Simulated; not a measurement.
# O_i (4-fold void) (−2) in a 72-atom cell of SnO2 (P4_2/mnm), part 2 of 2

Wanted: the geometry of O_i (4-fold void) at charge −2 in SnO2 (P4_2/mnm), and the states that it brings. We take a cell of 72 host atoms with 1 O put in.

Plane-wave PAW DFT, PBEsol; relaxation and single points of a defect supercell at fixed charge in a uniform background.

So far: The structure; Relaxation, PBEsol.

## 2. Relaxation, PBEsol (continued)

Level of this step: plane-wave PAW DFT, PBEsol; relaxation of all atoms of a defect supercell at fixed charge in a uniform background; PAW set soft_1.

Relaxation path:

```csv
step,energy less that of the first step (eV),largest force component (eV/Å)
1,0.0000,6.2505
2,-2.9087,3.0608
3,-4.0310,0.6438
4,-4.3246,0.1735
5,-4.3323,0.1698
6,-4.3414,0.1772
7,-4.3785,0.5517
8,-4.4878,0.9037
9,-4.5638,1.2931
10,-4.5007,2.0764
11,-4.7093,0.3847
12,-4.7470,0.1193
13,-4.7542,0.1510
14,-4.7848,0.6402
15,-4.7756,1.2731
16,-4.8684,0.6206
17,-4.9352,0.6815
18,-5.0364,0.5723
19,-5.0437,0.4486
20,-5.0778,0.2012
21,-5.0846,0.0346
22,-5.0848,0.0115
```

Relaxation steps 10, 15 were tried and not accepted.

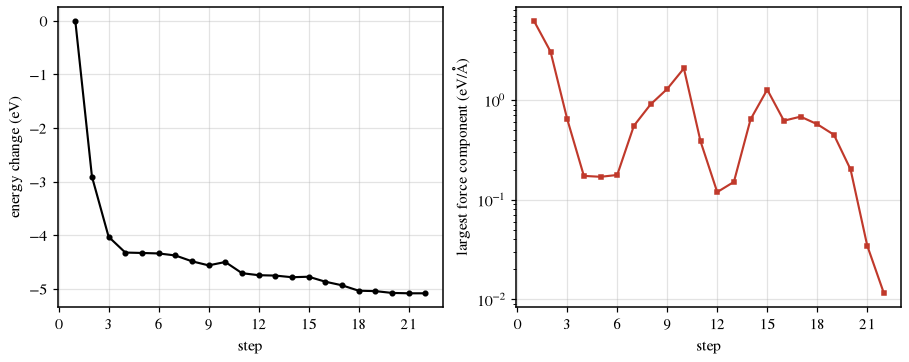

Energy and largest force along the relaxation.

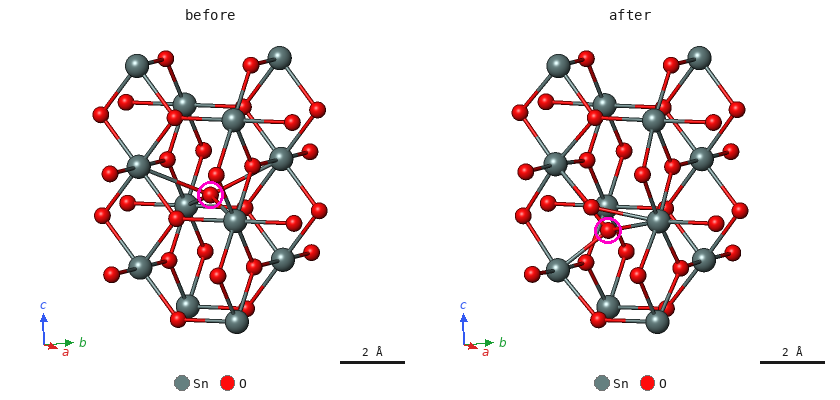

Before and after: the atoms that start within 5 Å of the centre. O73, which moves most, is ringed if it is among them.

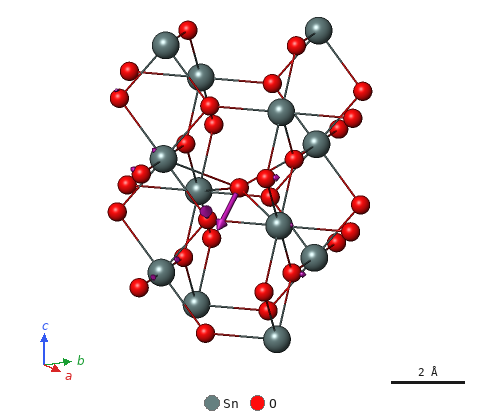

Displacements in the relaxation from the typed sites near the centre, scaled, the mean shift taken out; the longest in the cell stands for 1.49 Å.

The atoms that moved most (Å, from the sites as typed, ahead of the random displacement, the mean shift of all atoms taken out):

```csv
atom,dx,dy,dz,length
O73,0.546,-0.946,-1.009,1.487
O36,0.486,-0.332,0.447,0.739
O71,0.146,0.154,0.036,0.216
O10,0.119,0.175,-0.019,0.213
O29,-0.140,-0.054,-0.061,0.162
O34,-0.090,-0.108,0.075,0.159
Sn25,-0.115,-0.042,-0.077,0.144
Sn31,-0.073,-0.080,0.091,0.141
```

The largest force component ends at 0.0115 eV/Å, within the tolerance of 0.02 eV/Å. The energy fell by 5.08 eV, counted from the randomly displaced start.

Neighbours of O73 at the end:

```csv
atom,distance (Å)
O36,1.492
Sn25,2.051
Sn50,2.207
O29,2.478
O10,2.585
Sn31,2.683
O33,2.793
O35,2.847
O30,2.848
O15,2.886
O16,2.898
```

Among the atoms that came to bonding distance: O36–O73 1.49 Å (from 1.82).

## 3. Single point on the relaxed structure

Defect states can disperse in a cell of this size, so the energy is taken again at a 2×2×2 shifted mesh, on the relaxed structure. This run also reports how far each state near the gap is spread.

The sampling is now a 2×2×2 shifted mesh.

File qm2.point/input.yaml:

```yaml
crystal:
  checkpoint: "../qm2.relax.run"
  host: checkpoint
total_charge: -2
basis:
  ecutwfc: 420
  xc_grid: 2
hamiltonian:
  xc: pbesol
  pseudopotentials: { kind: paw, paw: { folder: soft_1 }, xc_functional: pbe }
kpoints:
  mp_grid: { grid: [2, 2, 2], shift: [0.5, 0.5, 0.5] }
scf:
  occupations: { method: fermi_dirac, width: 0.01 }
  max_iter: 60
output:
  forces: true
  eigenvalues: true
  charged_corrections:
    epsilon: [4.6, 4.6, 4.91]
    static_epsilon: [13.48, 13.48, 10.41]
    defect_position: [0.25, 0.0, 0.727055]
  eigenstates: { localisation: true }
  populations: true
  band_densities: [{ bands: [v1, v1] }, { bands: [c1, c1] }]
  write_density: true
  write_potential: true
  volumetric_format: npy
  elf: true
checkpoint:
  read: "../qm2.relax.run"
  write: "../qm2.point.run"
  compress: false
  write_wavefunctions: false
  write_every: 100000
```

On the command line:

```sh
> dft run input.yaml --threads 4 --pin off --max-ram 15073MiB --backend cpu --events-out ev --progress --plain --runs-dir out
```

Numbers of over 12 decimals in the logs are rounded to 6 here.

The program printed:

```text
[...]
crystal.checkpoint: the structure is that of <dir>, a `relax` run, at its step 22: its result, under pbesol at a charge of -2 e; 73 atoms read, 0 with a starting moment; crystal.structure_sha256 for this input is
[...]
Crystal: 73 atoms, lattice volume = 876.309 Å³
Basis set: ecut = 420 eV, 17113 PW (Γ), exchange–correlation on 128×128×144 points (8 copies of the dense FFT grid, shifted against one another)
Bands: 389, of which v1, the nominal top of the filled ones, is band 316 counted from 1 (315 counted from 0)
Symmetry: 1 space group operations
[...]
k-points: 4 of 8 (time reversal used)
[...]
Stability of the state it starts from, as read at its close in the unpolarized treatment: not read negative (Ritz values of 1 − χ₀K, real part plus size of imaginary part, from 1.1 to 1.5, by its mixing steps under no symmetry)
[...]
iter 1 solved again at ethr=1.18e-6 eV; its pass at ethr=3.10e-3 eV (dr2=7.44e-3 eV) is discarded
[...]
SCF iter   7: F=-170252.217046 eV  HF=-170252.217046 eV  |F-HF|=7.22e-9  |Δ(HF+E_count)|=   2.27e-9  Δρ=1.87e-6  dr2=2.59e-8  ethr=1.58e-11  ⟨swp⟩=12.8  Hψ=10284  notcnv=0
SCF 1 converged in 7 iterations: F = -170252.217046 eV  dr2 = 2.59e-8
[...]
SCF converged after 7 iterations
Free energy (F): -170252.217046 eV
[...]
Internal energy: -170252.217046 eV  (E = F + TS)
E sigma→0 (E₀):  -170252.217046 eV
Fermi energy:    12.046880 eV
[...]
--- Forces (eV/Å), atoms counted from 1 ---
  atom   1  Sn     0.00645015     0.00026436    -0.00039981
  atom   2  Sn     0.00254962     0.00051460    -0.00817242
  [... 10 atoms left out ...]
  atom  13  Sn     0.00112122    -0.00185235    -0.00402707
  atom  14  Sn     0.00469228    -0.00001724     0.00319616
  atom  15  O      0.01596826     0.01039143     0.03414301
  atom  16  O     -0.00958637     0.01212255     0.00284371
  [... 12 atoms left out ...]
  atom  29  O      0.00178749    -0.01576509    -0.01189229
  [... 1 atom left out ...]
  atom  31  Sn     0.01313298     0.00414451    -0.00970297
  [... 3 atoms left out ...]
  atom  35  O      0.00886399    -0.00931137     0.00208155
  atom  36  O     -0.01167389    -0.02670390     0.00883682
  [... 13 atoms left out ...]
  atom  50  Sn    -0.01896313    -0.00665747    -0.00292534
  [... 22 atoms left out ...]
  atom  73  O     -0.00088840    -0.00039989    -0.02330452
  max |Σ_I F_I| component: 4.86e-5 eV/Å
[...]
F Makov-Payne    = n/a  (the rows are of the electrons' constant alone; dft place-levels tells what screens the charge)
[...]
--- Band table (eV) ---
[...]
[... further k-points left out ...]
--- Löwdin populations: 73 sites ---
  site symbol       q [e]
     0     Sn     12.3363
     1     Sn     12.3376
  [... 10 atoms left out ...]
    12     Sn     12.3397
    13     Sn     12.3412
    14      O      6.8030
    15      O      6.8018
  [... 12 atoms left out ...]
    28      O      6.8087
  [... 1 atom left out ...]
    30     Sn     12.3205
  [... 3 atoms left out ...]
    34      O      6.8027
    35      O      6.4396
  [... 13 atoms left out ...]
    49     Sn     12.3156
  [... 22 atoms left out ...]
    72      O      6.4400
  spilling = 0.004969 (of n_electrons = 632.000000)
--- Band densities, each state counted as filled ---
  window                                       electrons  max residual (eV)  cut levels
  bands: [v1, v1]                               2.000000             1.8e-9           0
  bands: [c1, c1]                               2.000000             8.9e-5           0
```

It took 1.8 min on 4 threads of Arm Neoverse V2, shared host; peak memory 5.7 GiB; 7.2 min of CPU time.

The column dr2 measures how far the density is from self-consistency, as an energy; F and HF (Harris–Foulkes) agree once it is small.

Under PBEsol at a 2×2×2 shifted mesh the largest force component on this structure is 0.04 eV/Å.

States next to the filling edge at the first k-point, on the run's own zero (eigenstates.tsv). The participation number counts the atoms that a state is spread over, of 73; bands count from 0.

```csv
spin,band,energy (eV),occupation,participation,largest share on,share
both,310,8.725,2.00,30.9,O12,0.08
both,311,8.772,2.00,33.5,O46,0.06
both,312,9.019,2.00,42.1,O10,0.05
both,313,9.197,2.00,7.3,O73,0.29
both,314,9.225,2.00,5.2,O36,0.35
both,315,11.312,2.00,71.2,Sn13,0.02
both,316,12.783,0.00,60.9,Sn68,0.03
both,317,12.801,0.00,59.3,Sn50,0.03
both,318,12.979,0.00,71.3,Sn25,0.02
both,319,13.502,0.00,60.5,Sn61,0.03
both,320,13.738,0.00,38.8,O73,0.09
```

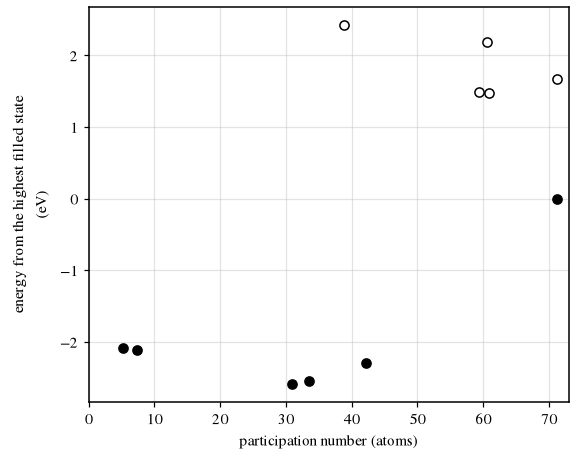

States next to the filling edge at the first k-point: energy against spread. Filled marks are occupied, open marks empty.

Under PBEsol at the first k-point of a 2×2×2 shifted mesh, the highest filled state is spread over 71 of 73 atoms, and the lowest empty one, 1.47 eV above it, is spread over 61 of 73 atoms.

Löwdin populations of the atoms near the centre, and their excess over far atoms of the same element, which can also hold differences between inequivalent host sites (the log counts sites from 0):

```csv
atom,distance from the centre (Å),electrons,excess
O73,1.49,6.440,-0.369
O15,1.86,6.803,-0.006
O16,1.99,6.802,-0.007
O35,2.00,6.803,-0.006
O36,2.29,6.440,-0.369
Sn14,2.45,12.341,0.006
Sn50,2.52,12.316,-0.019
Sn13,2.61,12.340,0.005
```

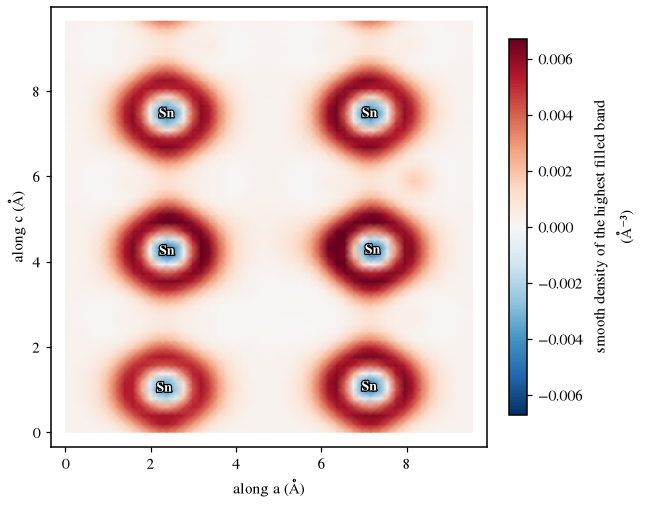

Smooth density of the highest filled band in the ac plane at fractional y = 0.000, through the centre, with atoms of Sn within 0.45 Å of it.

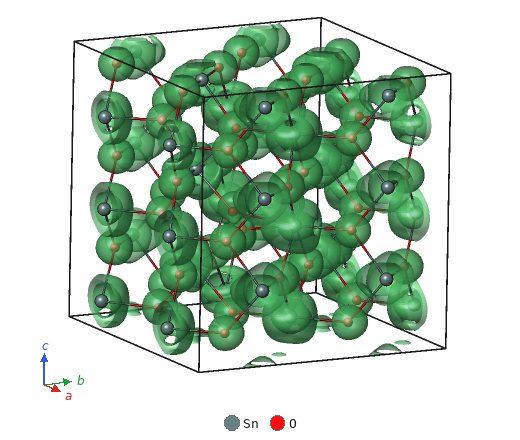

Surface of smooth density of the highest filled band = 0.005 Å⁻³, which holds about 50 % of the integral of its size.

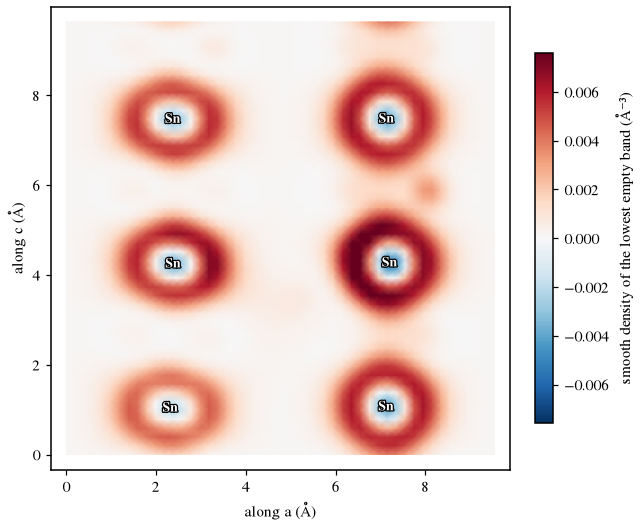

Smooth density of the lowest empty band in the ac plane at fractional y = 0.000, through the centre, with atoms of Sn within 0.45 Å of it.

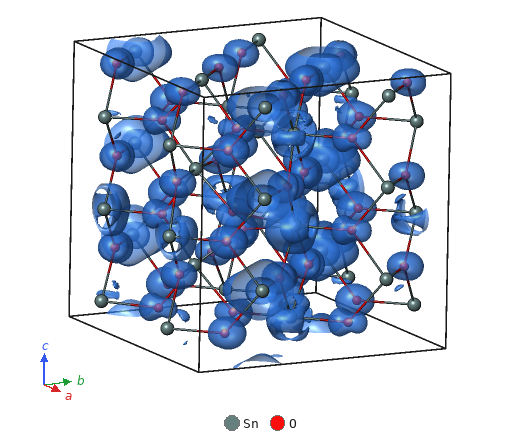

Surfaces of smooth density of the lowest empty band = ±0.0059 Å⁻³, which hold about 50 % of the integral of its size. The two colours are the two signs.

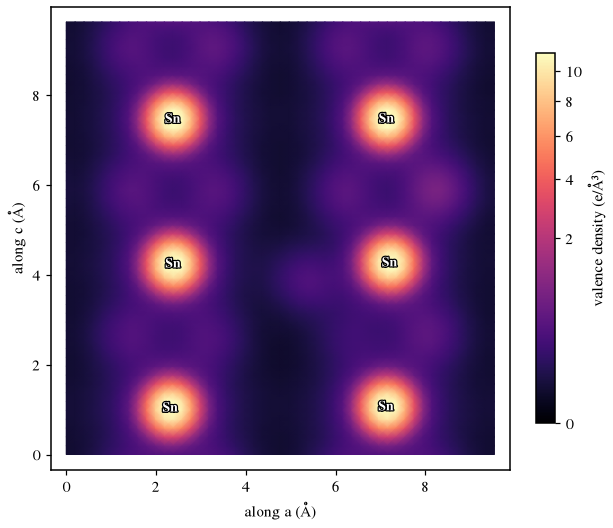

Valence density in the ac plane at fractional y = 0.000, through the centre, with atoms of Sn within 0.45 Å of it. It is the smooth field of the valence electrons, not physical close to the nuclei. The colour scale is stretched toward low values.

## 4. Outcome

```json
{
 "charge": "−2",
 "total moment": "none, the run has no spin polarisation",
 "energy over the lowest state of this charge, uncorrected": "0.10 eV",
 "energy gained in the first finished relaxation of this state as set up": "5.08 eV, from the start as set up",
 "largest displacement from the places given at the start": "1.49 Å",
 "neighbours of O73": "O 1.49, Sn 2.05, Sn 2.21, O 2.48, O 2.59, Sn 2.68 Å",
 "highest filled state at the first k-point": "spread over 71 of 73 atoms",
 "lowest empty state at the first k-point": "1.47 eV above it, spread over 61 of 73 atoms"
}
```

What this shows: At charge −2 the cell relaxes by 5.08 eV from its start (a figure that depends in part on that start) in its first finished relaxation; after the last one (PBEsol) atoms stand up to 1.49 Å from the places given at the start; at the first k-point the highest filled state is spread over 71 of 73 atoms and the lowest empty one lies 1.47 eV above it. Another run of this charge, with another spin or start, lies 0.10 eV lower under PBEsol at a 2×2×2 shifted mesh, a margin that sampling or further relaxation can turn. The energy fell by 5.085 eV from the randomly displaced start; against the sites as typed, O73 ends farthest off, by 1.49 Å, once the mean shift is taken out. O73 ends 1.49 Å from where it was put, so the defect's name tells the start alone. Keep in mind: PBEsol makes the gap too small and tends to spread out bound carriers; spin–orbit coupling, which can matter with heavy atoms, is left out.

[Logs are printed without paths, hosts, clocks, repeated set-up lines and the standing remarks that a program may print on its own settings, such as how far it seeks lower states.]

[Hosts, paths, dates, database ids (printed as entryN), source tags and the programs' standing remarks are cut or masked in the printed files.]

[A defect's name tells the site on which it was built; relaxed atoms can leave that site.]

[For some hosts the program warned that the k-mesh of the response run may be too coarse for force constants and the static dielectric constant; such warnings are not shown here.]
